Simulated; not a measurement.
# Relaxation around a Li interstitial in Li₂O

A Li interstitial in Li₂O, a crystal with space group Fm3̄m: charge state +1, in a supercell of 82 atoms. The atoms were relaxed with PBEsol.

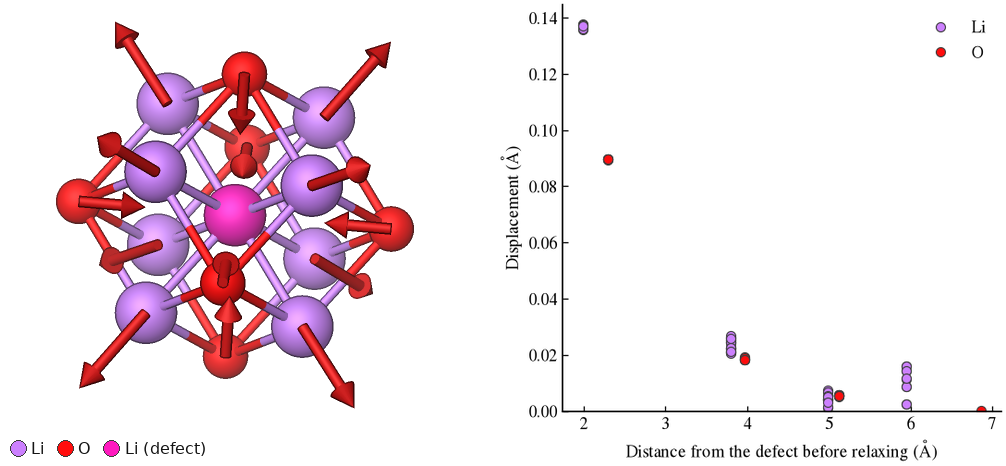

Left: the surroundings of the defect before relaxing, with arrows 11 times as long as the displacements. Right: how far each other atom moves.

The nearest neighbours of the Li atom are eight Li. Their distance from it grows from 1.98 to 2.12 Å on average. Six O from farther out come as near as that, 2.20 Å away. The largest displacement of another atom is 0.14 Å; beyond 4.9 Å, half the shortest distance between a defect and its periodic image, no atom moves by more than 0.02 Å.

Run time: 33 s on 4 threads of Arm Neoverse V2, shared host (relaxation of atoms, PBEsol, Li55O27, 82 atoms, charge +1, k-mesh 1×1×1, cutoff 420 eV).
